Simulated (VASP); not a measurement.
# The band structure of YB₆, by element

YB₆ (space group Pm3̄m, No. 221), with a = 4.088 Å. Calculated in VASP with the r²SCAN functional (7 × 7 × 7 k-points). The size of the dots shows how much of each state lies on each element, as shares of the weight projected on atoms.

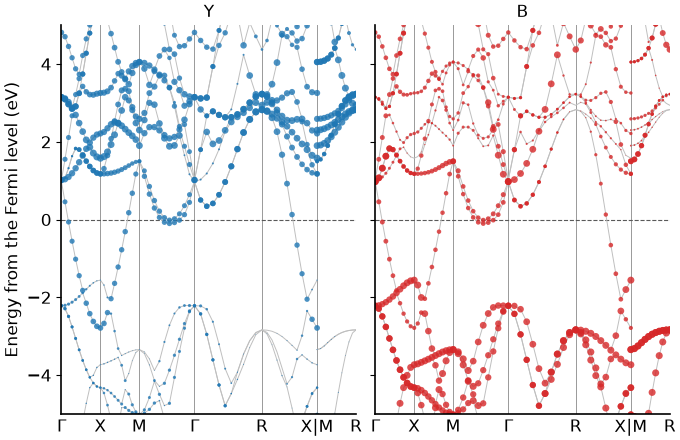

Within 0.3 eV of the Fermi level the states on these lines have 56 % of their weight on Y and 44 % on B.

Run time: 2.2 min on 4 MPI ranks of AMD EPYC 7R43 (Zen 3), shared host (VASP, SCF and bands, r2SCAN+rVV10, YB6, 7 atoms, k-mesh 7×7×7, cutoff 420 eV).
